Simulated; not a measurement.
Geometry relaxation of BaWO₄ (part 1 of 2)

System: BaWO₄ (12 atoms in the cell).
Method: DFT PBE, scalar-relativistic, plane waves, PAW, no spin polarisation.

The structure derives from a Materials Project entry. Figures and captions count atoms from 1; the log counts them from 0 in places.

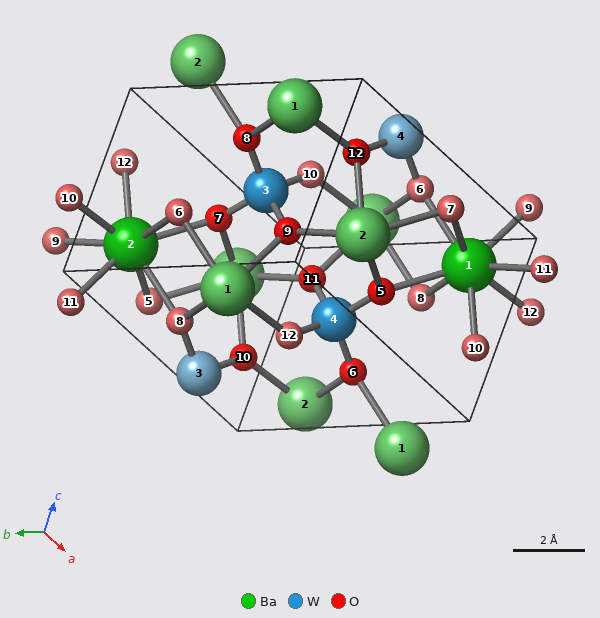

Figure 1. The structure as given in the input (ball-and-stick view of the cell of the calculation, seen at an oblique angle; neighbours outside the cell are drawn fainter; atoms are numbered from 1 in the order of the input).

### Summary

| quantity | value |
| --- | --- |
| outcome | converged |
| space group (tolerance 0.01 Å) | I4₁/a (88) |
| electrons treated | 96 |
| free energy | −37220.2592 eV |
| Fermi energy | 6.882 eV |
| gap on the k-point mesh | 4.69 eV |
| pressure | 7.50 GPa |
| final volume | 187.28 Å³ |
| largest force (length of the vector) at the end | 0.001 eV/Å |
| final cell | a = 7.263 Å, b = 7.263 Å, c = 5.531 Å, α = 112.38°, β = 112.38°, γ = 114.83° |
| hardware | 8 threads of Arm Neoverse V1, 24 GiB of memory available, shared host |
| wall time | 33 s (CPU time 4.2 min) |
| peak memory | 1.2 GiB |

### Remarks

Spin–orbit coupling is left out, which matters for W. The cell was relaxed to the target pressure of the input; what is minimised is then the enthalpy E + pV.

### Input
```yaml
crystal:
  lattice:
    - [3.9099145688, -6.1245004928, -0.0237983174]
    - [3.9099145688, 6.1245004928, -0.0237983174]
    - [-3.8822800035, 0.0, 3.935631324]
  atoms:
    - { symbol: Ba, position: [0.8750105885, 0.1249894115, 0.75] }
    - { symbol: Ba, position: [0.1249894115, 0.8750105885, 0.25] }
    - { symbol: W, position: [0.3750445466, 0.6249554534, 0.75] }
    - { symbol: W, position: [0.6249554534, 0.3750445466, 0.25] }
    - { symbol: O, position: [0.569042485, 0.155476731, 0.342038213] }
    - { symbol: O, position: [0.844523269, 0.430957515, 0.157961787] }
    - { symbol: O, position: [0.430957515, 0.844523269, 0.657961787] }
    - { symbol: O, position: [0.155476731, 0.569042485, 0.842038213] }
    - { symbol: O, position: [0.2271470253, 0.3135613247, 0.3825723221] }
    - { symbol: O, position: [0.6864386753, 0.7728529747, 0.1174276779] }
    - { symbol: O, position: [0.7728529747, 0.6864386753, 0.6174276779] }
    - { symbol: O, position: [0.3135613247, 0.2271470253, 0.8825723221] }
basis:
  ecutwfc: 420
kpoints:
  mp_grid: { grid: [6, 6, 6] }
hamiltonian:
  xc: pbe
scf:
  occupations: { method: fixed }
output:
  forces: true
  stress: true
  eigenvalues: true
relax:
  adjacent_minimum: "off"
  f_tol: 0.002
  max_steps: 60
  cell: { stress_tol: 0.02, p_target: 7.5 }
```

Command:
```bash
dft run input.yaml --threads 8 --pin off --max-ram 22528MiB --backend cpu --events-out ev --progress --plain --runs-dir out
```

### What the program printed
```
Engine: dft, aarch64-unknown-linux-gnu
Pseudopotentials: kind: paw
Pseudopotential: Ba, paw, valence charge 10, recommended cutoff 420 eV (normal), Ba.paw
Pseudopotential: W, paw, valence charge 14, recommended cutoff 420 eV (normal), W.paw
Pseudopotential: O, paw, valence charge 6, recommended cutoff 420 eV (normal), O.paw
Functional definition: PBE
  parameter kappa = 0.804
  parameter beta = 0.06672455060314922
  exchange = pbe_x(kappa = kappa, mu = beta*pi^2/3)
  correlation = pbe_c(beta = beta)
Crystal: 12 atoms, lattice volume = 187.356 Å³
Basis set: ecut = 420 eV, 3645 PW (Γ), exchange–correlation on 100×100×80 points (8 copies of the dense FFT grid, shifted against one another)
Bands: 60, of which v1, the nominal top of the filled ones, is band 48 counted from 1 (47 counted from 0)
Symmetry: 4 space group operations
Space group: C2/c (ITA 15), of the structure as read, at distance tolerance 5.7e-5 Å
k-points: 68 of 216
Non-local potential: Ba, projectors of the file, l = 0: 3, l = 1: 2, l = 2: 2, l = 3: 2
Non-local potential: W, projectors of the file, l = 0: 3, l = 1: 2, l = 2: 2, l = 3: 1
Non-local potential: O, projectors of the file, l = 0: 2, l = 1: 2, l = 2: 1
PAW form: soft (Blöchl's): semilocal exchange-correlation on the pseudo side does not see the compensation charge
PAW one-centre angular grid: Ba, 194 points (default); XC on 64 Gauss nodes
PAW one-centre angular grid: W, 590 points (default); XC on 64 Gauss nodes
PAW one-centre angular grid: O, 110 points (default); XC on 64 Gauss nodes
Initial density: superposition of atomic densities (neutral atoms: chi_scale 0, normalization atom), corrected by the library's trained network
Initial wavefunctions: pseudopotential atomic-orbital guess
Functional: x = pbe(κ = 0.804, μ = 0.2195149727645171), c = pbe(β = 0.06672455060314922)
SCF iter   1: F=—  HF=-37220.259863 eV  |F-HF|=—  |Δ(HF+E_count)|=         —  Δρ=1.19e-3  dr2=1.67e-3  ethr=1.77e-3  ⟨swp⟩=4.4  Hψ=14815  notcnv=0  defer=623
preconditioner: auto → Resta (q_TF=auto, 2.441 Å⁻¹)  ε∞=4.3  [insulator: Δε(μ)=4.702 eV  Ē_g=13.258 eV  n_scr=36 (ndim 8)  ℏωp=24.3 eV  f_vac=0.050  ε∞_Penn≈4.3]
SCF iter   2: F=—  HF=-37220.261839 eV  |F-HF|=—  |Δ(HF+E_count)|=   1.98e-3  Δρ=6.69e-4  dr2=4.16e-4  ethr=1.74e-6  ⟨swp⟩=2.8  Hψ=9032  notcnv=0  defer=680
SCF iter   3: F=—  HF=-37220.262374 eV  |F-HF|=—  |Δ(HF+E_count)|=   5.35e-4  Δρ=3.30e-4  dr2=1.15e-4  ethr=4.33e-7  ⟨swp⟩=2.0  Hψ=5311  notcnv=0  defer=645
SCF iter   4: F=—  HF=-37220.262633 eV  |F-HF|=—  |Δ(HF+E_count)|=   2.59e-4  Δρ=6.43e-5  dr2=4.27e-6  ethr=1.20e-7  ⟨swp⟩=2.0  Hψ=6731  notcnv=0  defer=606
SCF iter   5: F=—  HF=-37220.262623 eV  |F-HF|=—  |Δ(HF+E_count)|=   1.02e-5  Δρ=2.05e-5  dr2=8.24e-7  ethr=4.44e-9  ⟨swp⟩=2.0  Hψ=6515  notcnv=0  defer=544
SCF iter   6: F=—  HF=-37220.262623 eV  |F-HF|=—  |Δ(HF+E_count)|=   3.16e-7  Δρ=7.60e-6  dr2=1.04e-7  ethr=8.59e-10  ⟨swp⟩=2.0  Hψ=6198  notcnv=0  defer=544
SCF iter   7: F=-37220.262623 eV  HF=-37220.262623 eV  |F-HF|=4.70e-8  |Δ(HF+E_count)|=   5.57e-8  Δρ=5.76e-6  dr2=6.03e-8  ethr=1.04e-10  ⟨swp⟩=12.9  Hψ=23304  notcnv=0
SCF 1 converged in 7 iterations: F = -37220.262623 eV  dr2 = 6.03e-8
  greatest PAW one-centre occupation: 1.000 electrons in one spin orbital (limit 2), on the W atom at site 3 (counted from 0), in its partial waves of l = 0
relax step   1: F+E_penalty+E_count = -37220.26262290 eV  Δ(F+E_penalty+E_count) = +0.000e0 eV  max|allowed force component| = 4.256e-3 eV/Å  Δτ_max = 0.0000 Å  P = +7.461 GPa  Ω = 187.356 Å³  (7 SCF iters, dr2 threshold 1.00e-7 eV, accepted)
Crystal: 12 atoms, lattice volume = 187.198 Å³
Initial density: handed on by an earlier stage of this run
Initial wavefunctions: those handed on with the density
iter 1 solved again at ethr=1.72e-7 eV; its pass at ethr=3.10e-3 eV (dr2=1.65e-4 eV) is discarded
SCF iter   1: F=—  HF=-37220.255810 eV  |F-HF|=—  |Δ(HF+E_count)|=         —  Δρ=3.04e-4  dr2=1.69e-4  ethr=1.72e-7  ⟨swp⟩=2.0  Hψ=14620  notcnv=0  defer=680
preconditioner: auto → Resta (q_TF=auto, 2.441 Å⁻¹)  ε∞=4.4  [insulator: Δε(μ)=4.694 eV  Ē_g=13.248 eV  n_scr=36 (ndim 8)  ℏωp=24.3 eV  f_vac=0.049  ε∞_Penn≈4.4]
SCF iter   2: F=—  HF=-37220.255792 eV  |F-HF|=—  |Δ(HF+E_count)|=   1.77e-5  Δρ=1.73e-4  dr2=3.84e-5  ethr=1.72e-7  ⟨swp⟩=2.0  Hψ=5248  notcnv=0  defer=544
SCF iter   3: F=—  HF=-37220.255778 eV  |F-HF|=—  |Δ(HF+E_count)|=   1.43e-5  Δρ=9.10e-5  dr2=1.37e-5  ethr=4.00e-8  ⟨swp⟩=2.0  Hψ=6662  notcnv=0  defer=544
SCF iter   4: F=—  HF=-37220.255775 eV  |F-HF|=—  |Δ(HF+E_count)|=   2.46e-6  Δρ=1.33e-5  dr2=3.27e-7  ethr=1.43e-8  ⟨swp⟩=2.3  Hψ=5749  notcnv=0  defer=544
SCF iter   5: F=—  HF=-37220.255767 eV  |F-HF|=—  |Δ(HF+E_count)|=   8.17e-6  Δρ=1.07e-5  dr2=2.12e-7  ethr=3.40e-10  ⟨swp⟩=2.0  Hψ=6783  notcnv=0  defer=544
SCF iter   6: F=—  HF=-37220.255767 eV  |F-HF|=—  |Δ(HF+E_count)|=   8.45e-9  Δρ=3.19e-6  dr2=1.97e-8  ethr=2.21e-10  ⟨swp⟩=2.0  Hψ=5532  notcnv=0  defer=544
SCF iter   7: F=-37220.255767 eV  HF=-37220.255767 eV  |F-HF|=2.08e-9  |Δ(HF+E_count)|=   1.63e-8  Δρ=6.48e-7  dr2=9.51e-10  ethr=8.83e-12  ⟨swp⟩=9.5  Hψ=20930  notcnv=0
SCF 2 converged in 7 iterations: F = -37220.255767 eV  dr2 = 9.51e-10
relax step   2: F+E_penalty+E_count = -37220.25576710 eV  Δ(F+E_penalty+E_count) = +6.856e-3 eV  max|allowed force component| = 3.192e-3 eV/Å  Δτ_max = 0.0035 Å  P = +7.537 GPa  Ω = 187.198 Å³  energy of the carried Pulay correction = +4.937e-4 eV  (7 SCF iters, dr2 threshold 8.47e-9 eV, accepted)
Crystal: 12 atoms, lattice volume = 187.281 Å³
iter 1 solved again at ethr=3.70e-8 eV; its pass at ethr=3.10e-3 eV (dr2=3.55e-5 eV) is discarded
SCF iter   1: F=—  HF=-37220.259419 eV  |F-HF|=—  |Δ(HF+E_count)|=         —  Δρ=1.29e-4  dr2=3.69e-5  ethr=3.70e-8  ⟨swp⟩=2.5  Hψ=13082  notcnv=0  defer=544
preconditioner: auto → Resta (q_TF=auto, 2.441 Å⁻¹)  ε∞=4.4  [insulator: Δε(μ)=4.691 eV  Ē_g=13.244 eV  n_scr=36 (ndim 8)  ℏωp=24.3 eV  f_vac=0.050  ε∞_Penn≈4.4]
SCF iter   2: F=—  HF=-37220.259411 eV  |F-HF|=—  |Δ(HF+E_count)|=   8.29e-6  Δρ=7.45e-5  dr2=7.45e-6  ethr=3.70e-8  ⟨swp⟩=2.0  Hψ=5126  notcnv=0  defer=544
SCF iter   3: F=—  HF=-37220.259398 eV  |F-HF|=—  |Δ(HF+E_count)|=   1.27e-5  Δρ=3.74e-5  dr2=2.70e-6  ethr=7.76e-9  ⟨swp⟩=2.0  Hψ=5497  notcnv=0  defer=544
SCF iter   4: F=—  HF=-37220.259398 eV  |F-HF|=—  |Δ(HF+E_count)|=   2.91e-7  Δρ=6.83e-6  dr2=8.84e-8  ethr=2.81e-9  ⟨swp⟩=2.1  Hψ=6212  notcnv=0  defer=544
SCF iter   5: F=—  HF=-37220.259398 eV  |F-HF|=—  |Δ(HF+E_count)|=   4.29e-8  Δρ=5.73e-6  dr2=6.12e-8  ethr=9.20e-11  ⟨swp⟩=2.0  Hψ=6441  notcnv=0  defer=544
SCF iter   6: F=-37220.259398 eV  HF=-37220.259398 eV  |F-HF|=3.18e-9  |Δ(HF+E_count)|=   4.18e-9  Δρ=1.36e-6  dr2=3.54e-9  ethr=5.67e-12  ⟨swp⟩=8.9  Hψ=22746  notcnv=0
SCF 3 converged in 6 iterations: F = -37220.259398 eV  dr2 = 3.54e-9
relax step   3: F+E_penalty+E_count = -37220.25939810 eV  Δ(F+E_penalty+E_count) = -3.631e-3 eV  max|allowed force component| = 1.100e-3 eV/Å  Δτ_max = 0.0013 Å  P = +7.498 GPa  Ω = 187.281 Å³  energy of the carried Pulay correction = +2.342e-4 eV  (6 SCF iters, dr2 threshold 5.44e-9 eV, accepted)
Initial wavefunctions: pseudopotential atomic-orbital guess (no wavefunctions were taken with the density)
iter 1 solved again at ethr=3.24e-8 eV; its pass at ethr=3.10e-3 eV (dr2=3.11e-5 eV) is discarded
SCF iter   1: F=—  HF=-37220.259203 eV  |F-HF|=—  |Δ(HF+E_count)|=         —  Δρ=3.16e-5  dr2=4.83e-8  ethr=3.24e-8  ⟨swp⟩=4.1  Hψ=26501  notcnv=0  defer=680
preconditioner: auto → Resta (q_TF=auto, 2.441 Å⁻¹)  ε∞=4.4  [insulator: Δε(μ)=4.693 eV  Ē_g=13.251 eV  n_scr=36 (ndim 8)  ℏωp=24.3 eV  f_vac=0.050  ε∞_Penn≈4.4]
SCF iter   2: F=—  HF=-37220.259216 eV  |F-HF|=—  |Δ(HF+E_count)|=   1.31e-5  Δρ=1.60e-5  dr2=1.31e-8  ethr=5.04e-11  ⟨swp⟩=3.2  Hψ=8656  notcnv=0  defer=629
SCF iter   3: F=—  HF=-37220.259227 eV  |F-HF|=—  |Δ(HF+E_count)|=   1.05e-5  Δρ=1.75e-6  dr2=4.86e-9  ethr=1.37e-11  ⟨swp⟩=2.0  Hψ=6364  notcnv=0  defer=629
SCF iter   4: F=—  HF=-37220.259227 eV  |F-HF|=—  |Δ(HF+E_count)|=   3.99e-9  Δρ=3.45e-7  dr2=2.00e-10  ethr=5.07e-12  ⟨swp⟩=2.0  Hψ=5990  notcnv=0  defer=629
SCF iter   5: F=—  HF=-37220.259227 eV  |F-HF|=—  |Δ(HF+E_count)|=  2.91e-11  Δρ=1.96e-7  dr2=7.88e-11  ethr=1.00e-12  ⟨swp⟩=2.4  Hψ=5797  notcnv=0  defer=629
SCF iter   6: F=—  HF=-37220.259227 eV  |F-HF|=—  |Δ(HF+E_count)|=  1.16e-10  Δρ=1.64e-7  dr2=5.33e-11  ethr=1.00e-12  ⟨swp⟩=1.0  Hψ=3536  notcnv=0  defer=629
SCF iter   7: F=-37220.259227 eV  HF=-37220.259227 eV  |F-HF|=1.46e-11  |Δ(HF+E_count)|=  1.38e-10  Δρ=5.84e-8  dr2=5.12e-12  ethr=1.00e-12  ⟨swp⟩=13.6  Hψ=29145  notcnv=0
SCF 4 converged in 7 iterations: F = -37220.259227 eV  dr2 = 5.12e-12
relax step   4: F+E_penalty+E_count = -37220.25922675 eV  Δ(F+E_penalty+E_count) = +1.714e-4 eV  max|allowed force component| = 1.090e-3 eV/Å  Δτ_max = 0.0000 Å  P = +7.496 GPa  Ω = 187.281 Å³  stress off target by 9.65e-3 GPa  SCF on the basis re-selected at this cell (its energy is not comparable with the rows above)  (7 SCF iters)
```

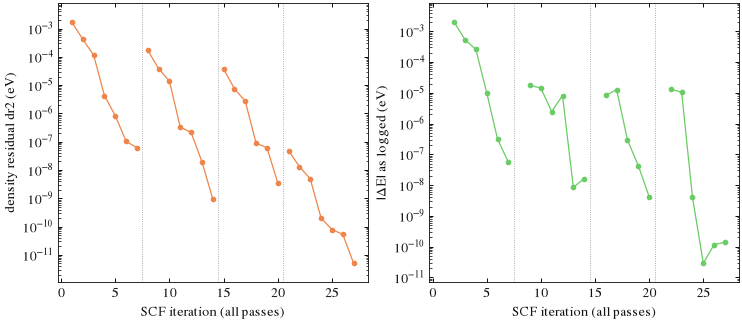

Figure 2. Convergence of the self-consistent field: density residual dr2 and size of the energy change against the SCF iteration. The dotted lines part the SCF passes of the relaxation: geometry steps, rejected trials and re-solves on a re-selected basis. The passes take 7, 7, 6 and 7 iterations.

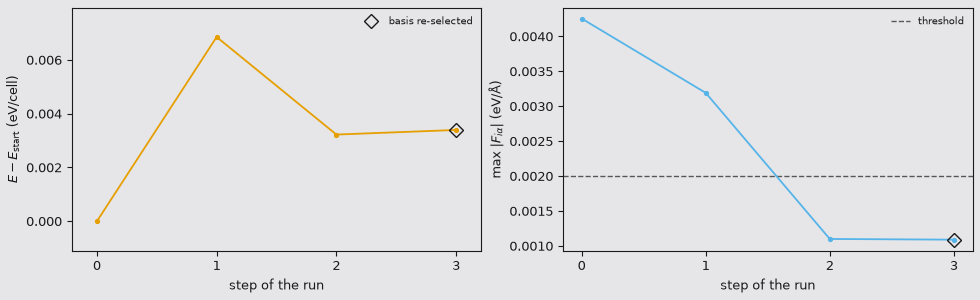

Figure 3. Progress of the relaxation, step by step (the first geometry is step 0 here and step 1 in the log). The atoms keep their places relative to the cell (all moves are under 0.005 Å). The space group stays I4_1/a (No. 88). After 2 geometry steps the energy has risen by 3.2 meV per cell of the calculation. With the target pressure of 7.5 GPa, the enthalpy E + pV changes by −0.3 meV per cell of the calculation. Largest force component: 0.0043 eV/Å at the start, 0.0011 eV/Å at the end. The pressure goes from 7.46 to 7.50 GPa. A last SCF at the same geometry on a re-selected plane-wave basis shifts the energy by +0.2 meV per cell of the calculation. (Atoms are counted from 1 in the order of the input.)
